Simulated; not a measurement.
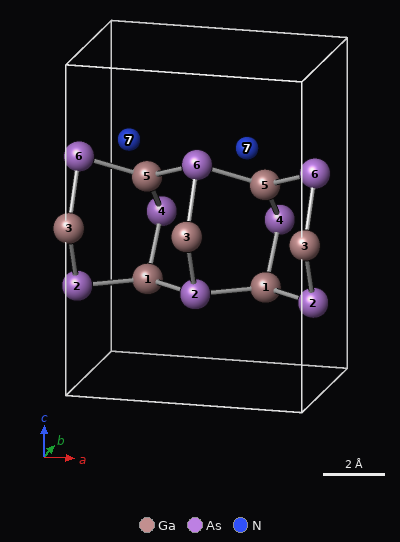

The structure as given in the input (ball-and-stick view of the 2 × 1 repeat of the cell, with the vacuum cut short, seen slightly off an axis; atoms are numbered from 1 in the order of the input). An atom can appear more than once, as a periodic image.

## Ga₃As₃N: geometry relaxation (part 1 of 3)

- system: Ga₃As₃N (slab, 7 atoms in the cell)
- method: DFT PBE, scalar-relativistic, plane waves, PAW, PAW set soft_1, spin-polarised

The structure derives from an entry of the Crystallography Open Database. The input holds or restrains some coordinates. Forces given for the steps count only the free coordinates. Figures and captions count atoms from 1; the log counts them from 0 in places.

What the program printed
```
Engine: dft, aarch64-unknown-linux-gnu
Pseudopotentials: kind: paw
Pseudopotential: Ga, paw, valence charge 13, recommended cutoff 420 eV (normal), [file]
Pseudopotential: As, paw, valence charge 15, recommended cutoff 420 eV (normal), [file]
Pseudopotential: N, paw, valence charge 5, recommended cutoff 420 eV (normal), [file]
Functional definition: PBE
  parameter kappa = 0.804
  parameter beta = 0.06672455060314922
  exchange = pbe_x(kappa = kappa, mu = beta*pi^2/3)
  correlation = pbe_c(beta = beta)
Crystal: 7 atoms, lattice volume = 464.396 Å³
Basis set: ecut = 420 eV, 9113 PW (Γ), exchange–correlation on 60×80×270 points (8 copies of the dense FFT grid, shifted against one another)
Bands: 56, of which v1, the nominal top of the filled ones, is band 45 counted from 1 (44 counted from 0)
Symmetry: 1 space group operations
k-points: 18 of 35 (time reversal used)
Non-local potential: Ga, projectors of the file, l = 0: 2, l = 1: 2, l = 2: 3, l = 3: 1
Non-local potential: As, projectors of the file, l = 0: 2, l = 1: 2, l = 2: 3, l = 3: 1
Non-local potential: N, projectors of the file, l = 0: 2, l = 1: 2, l = 2: 1
PAW form: soft (Blöchl's): semilocal exchange-correlation on the pseudo side does not see the compensation charge
PAW one-centre angular grid: Ga, 590 points (default); XC on 64 Gauss nodes
PAW one-centre angular grid: As, 590 points (default); XC on 64 Gauss nodes
PAW one-centre angular grid: N, 110 points (default); XC on 64 Gauss nodes
Initial density: superposition of atomic densities (neutral atoms: chi_scale 0, normalization atom)
Starting moments: Σ|m| = 3 μB on 1 of 7 sites
Initial wavefunctions: pseudopotential atomic-orbital guess
Functional: x = pbe(κ = 0.804, μ = 0.2195149727645171), c = pbe(β = 0.06672455060314922)
SCF iter   1: F=—  HF=-26297.823907 eV  |F-HF|=—  |Δ(HF+E_count)|=         —  Δρ=3.63e-2 (↑1.42e-2 ↓3.63e-2)  dr2=9.22e0  dr2_m=2.00e0  M=1.000 μB ∫|m|=1.534 μB  β_m=0.30  ethr=3.10e-3  p=-0.000 e·Å  D=-1.30e-6 V/Å  ΔV_dip=0.00 eV  dr2_dipole=1.74e-1  V_vac-E_F(+/−)=6.09/6.09 eV  ⟨swp⟩=6.9  Hψ=8539  notcnv=0  defer=3
efield: sawtooth ramp at fractional position 0.7915 (placed from the atoms, in the widest stretch of the axis that holds none; the zero of the levels goes with the place), width 0.0400; the density the first Hamiltonian is built on has a dipole p = -0.000 e·Å; the dipole correction subtracts the counter field D = -1.30e-6 V/Å, which shifts the + side's vacuum level by +0.00 eV against the − side's; the planar-averaged density in the ramp window peaks in size at 2.4e-6 e/Å³
preconditioner: auto → Resta (q_TF=auto, 2.072 Å⁻¹)  ε∞=1.9  [insulator: Δε(μ)=0.236 eV  Ē_g=13.581 eV  σ=0.050 eV  W_gap=1.00  n_scr=72 (ndim 8)  ℏωp=13.2 eV  f_vac=0.618  D(μ)=0.00/eV (n_scr^D=0)  ε∞_Penn≈1.9  vacuum switching on, ρ_ref=1.3e-2 e/Å³]
spin=Collinear: Resta preconditioning applied to the charge; magnetization (m = ρ↑ − ρ↓) channel mixes plain (no charge-response kernel on spin).
SCF iter   2: F=—  HF=-26297.383924 eV  |F-HF|=—  |Δ(HF+E_count)|=   4.40e-1  Δρ=2.01e-2 (↑2.01e-2 ↓1.01e-2)  dr2=4.34e0  dr2_m=6.95e-1  M=1.222 μB ∫|m|=1.749 μB  β_m=0.30  ethr=3.10e-3  p=-0.151 e·Å  D=-5.87e-2 V/Å  ΔV_dip=1.17 eV  dr2_dipole=9.86e-1  V_vac-E_F(+/−)=5.58/4.41 eV  ⟨swp⟩=3.0  Hψ=3535  notcnv=0  defer=212  κ⁻¹=1.0e0(r=1)
preconditioner: auto → LDOS  [metal: Δε(μ)=0.017 eV  Ē_g=13.701 eV  σ=0.050 eV  W_gap=0.18  n_scr=72 (ndim 8)  ℏωp=13.2 eV  f_vac=0.622  D(μ)=3.41/eV (n_scr^D=12)]
spin=Collinear: LDOS preconditioning applied to the charge; magnetization (m = ρ↑ − ρ↓) channel mixes plain (no charge-response kernel on spin).
SCF iter   3: F=—  HF=-26297.486587 eV  |F-HF|=—  |Δ(HF+E_count)|=   1.03e-1  Δρ=1.72e-2 (↑1.14e-2 ↓1.72e-2)  dr2=1.43e0  dr2_m=6.74e-1  M=1.000 μB ∫|m|=1.432 μB  β_m=0.30  ethr=3.10e-3  p=-0.055 e·Å  D=-2.14e-2 V/Å  ΔV_dip=0.43 eV  dr2_dipole=6.23e-4  V_vac-E_F(+/−)=5.54/5.12 eV  ⟨swp⟩=2.6  Hψ=2569  notcnv=0  defer=196  κ⁻¹=1.3e-2(r=2)
SCF iter   4: F=—  HF=-26297.502592 eV  |F-HF|=—  |Δ(HF+E_count)|=   1.60e-2  Δρ=1.20e-2 (↑1.20e-2 ↓6.55e-3)  dr2=4.28e-1  dr2_m=3.45e-1  M=1.000 μB ∫|m|=1.405 μB  β_m=0.30  ethr=1.60e-3  p=-0.079 e·Å  D=-3.07e-2 V/Å  ΔV_dip=0.61 eV  dr2_dipole=6.59e-2  V_vac-E_F(+/−)=4.95/4.34 eV  ⟨swp⟩=3.0  Hψ=2717  notcnv=0  defer=196  κ⁻¹=1.6e-3(r=3)
SCF iter   5: F=—  HF=-26297.591740 eV  |F-HF|=—  |Δ(HF+E_count)|=   8.91e-2  Δρ=9.33e-3 (↑6.51e-3 ↓9.33e-3)  dr2=1.43e-1  dr2_m=2.63e-1  M=0.992 μB ∫|m|=1.302 μB  β_m=0.30  ethr=4.81e-4  p=-0.045 e·Å  D=-1.74e-2 V/Å  ΔV_dip=0.35 eV  dr2_dipole=1.67e-2  V_vac-E_F(+/−)=4.83/4.48 eV  ⟨swp⟩=2.7  Hψ=2754  notcnv=0  defer=204  κ⁻¹=3.2e-4(r=4)
SCF iter   6: F=—  HF=-26297.665108 eV  |F-HF|=—  |Δ(HF+E_count)|=   7.34e-2  Δρ=6.86e-3 (↑5.63e-3 ↓6.86e-3)  dr2=3.50e-2  dr2_m=1.64e-1  M=0.982 μB ∫|m|=1.250 μB  β_m=0.30  ethr=1.60e-4  p=-0.054 e·Å  D=-2.11e-2 V/Å  ΔV_dip=0.42 eV  dr2_dipole=3.23e-3  V_vac-E_F(+/−)=4.84/4.42 eV  ⟨swp⟩=1.9  Hψ=2191  notcnv=0  defer=201  κ⁻¹=5.2e-5(r=5)
SCF iter   7: F=—  HF=-26297.714046 eV  |F-HF|=—  |Δ(HF+E_count)|=   4.89e-2  Δρ=5.24e-3 (↑4.71e-3 ↓5.24e-3)  dr2=6.66e-3  dr2_m=1.05e-1  M=0.974 μB ∫|m|=1.207 μB  β_m=0.30  ethr=3.94e-5  p=-0.057 e·Å  D=-2.24e-2 V/Å  ΔV_dip=0.45 eV  dr2_dipole=6.48e-4  V_vac-E_F(+/−)=4.84/4.39 eV  ⟨swp⟩=2.0  Hψ=2511  notcnv=0  defer=201  κ⁻¹=9.3e-6(r=6)
SCF iter   8: F=—  HF=-26297.745787 eV  |F-HF|=—  |Δ(HF+E_count)|=   3.17e-2  Δρ=4.27e-3 (↑3.84e-3 ↓4.27e-3)  dr2=3.92e-3  dr2_m=7.01e-2  M=0.966 μB ∫|m|=1.171 μB  β_m=0.30  ethr=7.49e-6  p=-0.058 e·Å  D=-2.27e-2 V/Å  ΔV_dip=0.45 eV  dr2_dipole=5.57e-4  V_vac-E_F(+/−)=4.84/4.39 eV  ⟨swp⟩=2.1  Hψ=2789  notcnv=0  defer=198  κ⁻¹=1.2e-6(r=7)
SCF iter   9: F=—  HF=-26297.766474 eV  |F-HF|=—  |Δ(HF+E_count)|=   2.07e-2  Δρ=3.44e-3 (↑3.21e-3 ↓3.44e-3)  dr2=1.40e-3  dr2_m=4.71e-2  M=0.960 μB ∫|m|=1.140 μB  β_m=1.20  ethr=4.41e-6  p=-0.060 e·Å  D=-2.34e-2 V/Å  ΔV_dip=0.47 eV  dr2_dipole=2.10e-4  V_vac-E_F(+/−)=4.85/4.38 eV  ⟨swp⟩=2.0  Hψ=2687  notcnv=0  defer=198
Mixer restart at iter 9: flushing history
spin-set hold released at iteration 9 (site moments contracting): the magnetisation degrees of freedom join the quasi-Newton model from the next iteration; the mixer history was flushed
SCF iter  10: F=—  HF=-26297.798203 eV  |F-HF|=—  |Δ(HF+E_count)|=   3.17e-2  Δρ=1.38e-3 (↑6.38e-4 ↓1.38e-3)  dr2=1.18e-2  dr2_m=4.02e-3  M=0.940 μB ∫|m|=1.055 μB  β_m=0.37  ethr=1.57e-6  p=-0.061 e·Å  D=-2.36e-2 V/Å  ΔV_dip=0.47 eV  dr2_dipole=1.63e-3  V_vac-E_F(+/−)=4.87/4.40 eV  ⟨swp⟩=3.0  Hψ=3627  notcnv=0  defer=198
density mixer auto → msr1: a metal under ldos (density of states about μ 0.64 of a free-electron gas's, 72 screened modes)
SCF iter  11: F=—  HF=-26297.804038 eV  |F-HF|=—  |Δ(HF+E_count)|=   5.84e-3  Δρ=1.14e-3 (↑6.58e-4 ↓1.14e-3)  dr2=5.49e-3  dr2_m=3.27e-3  M=0.935 μB ∫|m|=1.040 μB  β_m=0.68  ethr=1.57e-6  p=-0.062 e·Å  D=-2.42e-2 V/Å  ΔV_dip=0.48 eV  dr2_dipole=7.57e-4  V_vac-E_F(+/−)=4.87/4.39 eV  ⟨swp⟩=2.0  Hψ=2793  notcnv=0  defer=198
SCF iter  12: F=—  HF=-26297.811126 eV  |F-HF|=—  |Δ(HF+E_count)|=   7.09e-3  Δρ=4.92e-4 (↑2.59e-4 ↓4.92e-4)  dr2=9.20e-4  dr2_m=5.75e-4  M=0.912 μB ∫|m|=0.990 μB  β_m=0.73  ethr=1.57e-6  p=-0.064 e·Å  D=-2.51e-2 V/Å  ΔV_dip=0.50 eV  dr2_dipole=9.95e-5  V_vac-E_F(+/−)=4.88/4.38 eV  ⟨swp⟩=2.2  Hψ=2975  notcnv=0  defer=198
SCF iter  13: F=—  HF=-26297.812281 eV  |F-HF|=—  |Δ(HF+E_count)|=   1.15e-3  Δρ=1.44e-4 (↑1.44e-4 ↓1.40e-4)  dr2=2.85e-5  dr2_m=8.15e-5  M=0.893 μB ∫|m|=0.959 μB  β_m=0.87  ethr=1.03e-6  p=-0.066 e·Å  D=-2.56e-2 V/Å  ΔV_dip=0.51 eV  dr2_dipole=4.70e-6  V_vac-E_F(+/−)=4.88/4.37 eV  ⟨swp⟩=2.0  Hψ=2920  notcnv=0  defer=198
SCF iter  14: F=—  HF=-26297.812426 eV  |F-HF|=—  |Δ(HF+E_count)|=   1.46e-4  Δρ=7.08e-5 (↑7.08e-5 ↓6.87e-5)  dr2=1.05e-5  dr2_m=1.99e-5  M=0.883 μB ∫|m|=0.945 μB  β_m=0.93  ethr=1.76e-8  p=-0.066 e·Å  D=-2.56e-2 V/Å  ΔV_dip=0.51 eV  dr2_dipole=1.92e-6  V_vac-E_F(+/−)=4.88/4.37 eV  ⟨swp⟩=21.6  Hψ=23139  notcnv=0
SCF iter  15: F=—  HF=-26297.812476 eV  |F-HF|=—  |Δ(HF+E_count)|=   5.01e-5  Δρ=2.82e-5 (↑2.54e-5 ↓2.82e-5)  dr2=1.28e-5  dr2_m=7.45e-7  M=0.873 μB ∫|m|=0.933 μB  β_m=0.74  ethr=1.17e-8  p=-0.065 e·Å  D=-2.55e-2 V/Å  ΔV_dip=0.51 eV  dr2_dipole=3.97e-7  V_vac-E_F(+/−)=4.88/4.37 eV  ⟨swp⟩=14.6  Hψ=19689  notcnv=0
SCF iter  16: F=—  HF=-26297.812471 eV  |F-HF|=—  |Δ(HF+E_count)|=   5.32e-6  Δρ=8.99e-6 (↑8.57e-6 ↓8.99e-6)  dr2=6.60e-7  dr2_m=2.60e-7  M=0.871 μB ∫|m|=0.931 μB  β_m=0.84  ethr=1.17e-8  p=-0.065 e·Å  D=-2.55e-2 V/Å  ΔV_dip=0.51 eV  dr2_dipole=9.79e-8  V_vac-E_F(+/−)=4.88/4.37 eV  ⟨swp⟩=12.1  Hψ=18457  notcnv=0
SCF iter  17: F=-26297.812473 eV  HF=-26297.812473 eV  |F-HF|=2.06e-7  |Δ(HF+E_count)|=   1.72e-6  Δρ=4.80e-6 (↑4.36e-6 ↓4.80e-6)  dr2=2.24e-7  dr2_m=5.43e-8  M=0.871 μB ∫|m|=0.931 μB  ethr=7.41e-10  p=-0.065 e·Å  D=-2.55e-2 V/Å  ΔV_dip=0.51 eV  dr2_dipole=2.50e-8  V_vac-E_F(+/−)=4.88/4.37 eV  ⟨swp⟩=14.4  Hψ=15080  notcnv=0
SCF 1 converged in 17 iterations: F = -26297.812473 eV  dr2 = 2.24e-7
  greatest PAW one-centre occupation: 0.999 electrons in one spin orbital (limit 2), on the As atom at site 5 (counted from 0), in its partial waves of l = 2
relax step   1: F+E_penalty+E_count = -26297.81247268 eV  Δ(F+E_penalty+E_count) = +0.000e0 eV  max|allowed force component| = 9.931e-2 eV/Å  Δτ_max = 0.0000 Å  (17 SCF iters, dr2 threshold 1.56e-5 eV, accepted)
Initial density: handed on by an earlier stage of this run
Starting moments: Σ|m| = 3 μB on 1 of 7 sites; this step starts from the density that it was given
Initial wavefunctions: those handed on with the density
iter 1 solved again at ethr=1.08e-7 eV; its pass at ethr=3.10e-3 eV (dr2=9.60e-5 eV) is discarded
```

Time and hardware: the PBE relaxation behind this (7 atoms in its input) took 2.3 min of wall time on 4 threads of Arm Neoverse V2, with a peak memory of 1.3 GiB. The command was `dft run input.yaml --threads 4 --pin off --max-ram 12288MiB --backend cpu --events-out ev --progress --plain --runs-dir out`. The host was shared, so the time is rough. The program was a development build.
